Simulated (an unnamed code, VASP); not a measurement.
## MgAl2C2 (MgAl2C2 (P-3m1)) in two plane-wave programs

Aim: how closely do two programs agree when they are given the same cell, functional and k mesh?

Program: the unnamed code. Level of theory: plane waves, with VASP 6.6.1 beside it; single point at PBEsol. Results are calculated unless marked as measured.

## Step 1: The starting structure

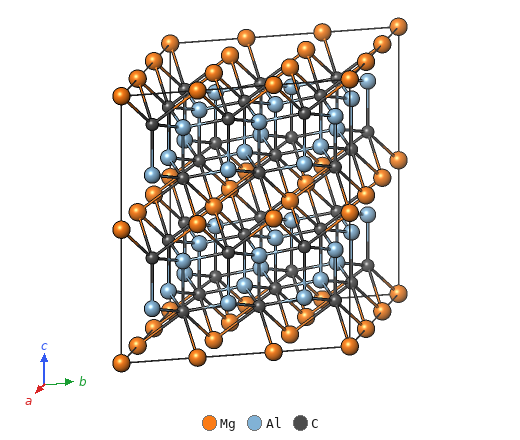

Start, viewed slightly off an axis; magnesium orange, aluminium light blue, carbon dark grey. Bonds to atoms that aren't drawn are left out. Some periodic images of atoms are drawn too.

The cell holds 90 atoms: 18 Mg, 36 Al and 36 C. Its edges and angles: a = 10.130 Å, b = 10.130 Å, c = 11.539 Å, α = 90.0°, β = 90.0°, γ = 120.0°. It derives from MgAl2C2 (MgAl2C2 (P-3m1)).

## Step 2: VASP: single point, PBEsol

A single point gives forces, pressure and levels at one fixed geometry, so differences don't come from the geometry; what else differs is listed under the comparison.

Lines of VASP's logs that name or quote its potential files are left out.

File INCAR:

```
SYSTEM = MgAl2C2
PREC = Normal
ENCUT = 400
EDIFF = 1E-05
NELM = 120
ISMEAR = 0
SIGMA = 0.05
LREAL = Auto
ALGO = Fast
GGA = PS
LORBIT = 11
LWAVE = .FALSE.
LCHARG = .FALSE.
```

File POSCAR:

```
MgAl2C2
1.0
   10.1295331515      0.0000000000      0.0000000000
   -5.0647665759      8.7724329060      0.0000000000
    0.0000000000      0.0000000000     11.5386279424
Mg Al C
18 36 36
Direct
    0.0000000000      0.0000000000      0.0000000000
    0.0000000000      0.0000000000      0.5000000000
    0.0000000000      0.3333333333      0.0000000000
    0.0000000000      0.3333333333      0.5000000000
    0.0000000000      0.6666666667      0.0000000000
    0.0000000000      0.6666666667      0.5000000000
    0.3333333333      0.0000000000      0.0000000000
    0.3333333333      0.0000000000      0.5000000000
    0.3333333333      0.3333333333      0.0000000000
    0.3333333333      0.3333333333      0.5000000000
    0.3333333333      0.6666666667      0.0000000000
    0.3333333333      0.6666666667      0.5000000000
    0.6666666667      0.0000000000      0.0000000000
    0.6666666667      0.0000000000      0.5000000000
    0.6666666667      0.3333333333      0.0000000000
    0.6666666667      0.3333333333      0.5000000000
    0.6666666667      0.6666666667      0.0000000000
    0.6666666667      0.6666666667      0.5000000000
    0.2222222233      0.1111111100      0.1751338581
    0.2222222233      0.1111111100      0.6751338580
    0.2222222233      0.4444444433      0.1751338581
    0.2222222233      0.4444444433      0.6751338580
    0.2222222233      0.7777777767      0.1751338581
    0.2222222233      0.7777777767      0.6751338580
    0.5555555567      0.1111111100      0.1751338581
    0.5555555567      0.1111111100      0.6751338580
    0.5555555567      0.4444444433      0.1751338581
    0.5555555567      0.4444444433      0.6751338580
    0.5555555567      0.7777777767      0.1751338581
    0.5555555567      0.7777777767      0.6751338580
    0.8888888900      0.1111111100      0.1751338581
    0.8888888900      0.1111111100      0.6751338580
    0.8888888900      0.4444444433      0.1751338581
    0.8888888900      0.4444444433      0.6751338580
    0.8888888900      0.7777777767      0.1751338581
    0.8888888900      0.7777777767      0.6751338580
    0.1111111100      0.2222222233      0.3248661420
    0.1111111100      0.2222222233      0.8248661420
    0.1111111100      0.5555555567      0.3248661420
    0.1111111100      0.5555555567      0.8248661420
    0.1111111100      0.8888888900      0.3248661420
    0.1111111100      0.8888888900      0.8248661420
    0.4444444433      0.2222222233      0.3248661420
    0.4444444433      0.2222222233      0.8248661420
    0.4444444433      0.5555555567      0.3248661420
    0.4444444433      0.5555555567      0.8248661420
    0.4444444433      0.8888888900      0.3248661420
    0.4444444433      0.8888888900      0.8248661420
    0.7777777767      0.2222222233      0.3248661420
    0.7777777767      0.2222222233      0.8248661420
    0.7777777767      0.5555555567      0.3248661420
    0.7777777767      0.5555555567      0.8248661420
    0.7777777767      0.8888888900      0.3248661420
    0.7777777767      0.8888888900      0.8248661420
    0.1111111100      0.2222222233      0.1347923198
    0.1111111100      0.2222222233      0.6347923199
    0.1111111100      0.5555555567      0.1347923198
    0.1111111100      0.5555555567      0.6347923199
    0.1111111100      0.8888888900      0.1347923198
    0.1111111100      0.8888888900      0.6347923199
    0.4444444433      0.2222222233      0.1347923198
    0.4444444433      0.2222222233      0.6347923199
    0.4444444433      0.5555555567      0.1347923198
    0.4444444433      0.5555555567      0.6347923199
    0.4444444433      0.8888888900      0.1347923198
    0.4444444433      0.8888888900      0.6347923199
    0.7777777767      0.2222222233      0.1347923198
    0.7777777767      0.2222222233      0.6347923199
    0.7777777767      0.5555555567      0.1347923198
    0.7777777767      0.5555555567      0.6347923199
    0.7777777767      0.8888888900      0.1347923198
    0.7777777767      0.8888888900      0.6347923199
    0.2222222233      0.1111111100      0.3652076802
    0.2222222233      0.1111111100      0.8652076802
    0.2222222233      0.4444444433      0.3652076802
    0.2222222233      0.4444444433      0.8652076802
    0.2222222233      0.7777777767      0.3652076802
    0.2222222233      0.7777777767      0.8652076802
    0.5555555567      0.1111111100      0.3652076802
    0.5555555567      0.1111111100      0.8652076802
    0.5555555567      0.4444444433      0.3652076802
    0.5555555567      0.4444444433      0.8652076802
    0.5555555567      0.7777777767      0.3652076802
    0.5555555567      0.7777777767      0.8652076802
    0.8888888900      0.1111111100      0.3652076802
    0.8888888900      0.1111111100      0.8652076802
    0.8888888900      0.4444444433      0.3652076802
    0.8888888900      0.4444444433      0.8652076802
    0.8888888900      0.7777777767      0.3652076802
    0.8888888900      0.7777777767      0.8652076802
```

File KPOINTS:

```
Automatic mesh
0
Gamma
2 2 1
0 0 0
```

Potentials, in the order of the species: Mg, Al and C (PBE family, release 64).

Run with:

```
export OMP_NUM_THREADS=8
mpirun -np 1 vasp_std
```

Numbers of over 12 decimals in the logs are rounded to 6 here.

Log:

```text
[banner, memory and clock lines left out]
running    1 mpi-ranks, on    1 nodes
[...]
Offloading initialized ...    1 GPUs detected
[...]
|                                                                             |
|               ----> ADVICE to this user running VASP <----                  |
|                                                                             |
|     You enforced a specific xc type in the INCAR file but a different       |
|     [... a line on the potential file left out ...]
|     I HOPE YOU KNOW WHAT YOU ARE DOING!                                     |
|                                                                             |

 LDA part: xc-table for (Slater+PW92), standard interpolation
 POSCAR, INCAR and KPOINTS ok, starting setup
[...]
entering main loop
       N       E                     dE             d eps       ncg     rms          rms(c)
DAV:   1     0.694730519292E+03    0.69473E+03   -0.10219E+05   776   0.106E+03
DAV:   2    -0.496899120910E+03   -0.11916E+04   -0.11273E+04   932   0.200E+02
DAV:   3    -0.603108806615E+03   -0.10621E+03   -0.10517E+03   904   0.582E+01
DAV:   4    -0.606445294843E+03   -0.33365E+01   -0.33241E+01   928   0.109E+01
[...]
RMM:  15    -0.533240655879E+03   -0.34169E-04   -0.28344E-04   950   0.382E-02    0.258E-02
RMM:  16    -0.533240653307E+03    0.25723E-05   -0.39817E-04   920   0.313E-02    0.119E-02
RMM:  17    -0.533240653276E+03    0.30741E-07   -0.39168E-05   740   0.143E-02
   1 F= -.53324065E+03 E0= -.53324065E+03  d E =-.152589E-15
```

From OUTCAR (step 2):

```text
  FREE ENERGIE OF THE ION-ELECTRON SYSTEM (eV)
  ---------------------------------------------------
  free  energy   TOTEN  =      -533.2406532759 eV

  energy  without entropy=     -533.2406532759  energy(sigma->0) =     -533.24065328
```

The run ends at a pressure of -0.81 GPa, with forces up to 0.021 eV/Å.

(Continued in part 2 of 2.)

[Lines on the potential files, build, host, timing and source positions are cut from VASP's logs without a mark.]

[Logs are printed without paths, hosts, clocks, repeated set-up lines and the standing remarks that a program may print on its own settings, such as how far it seeks lower states.]

[Hosts, paths, dates, database ids (printed as entryN), source tags and the programs' standing remarks are cut or masked in the printed files.]
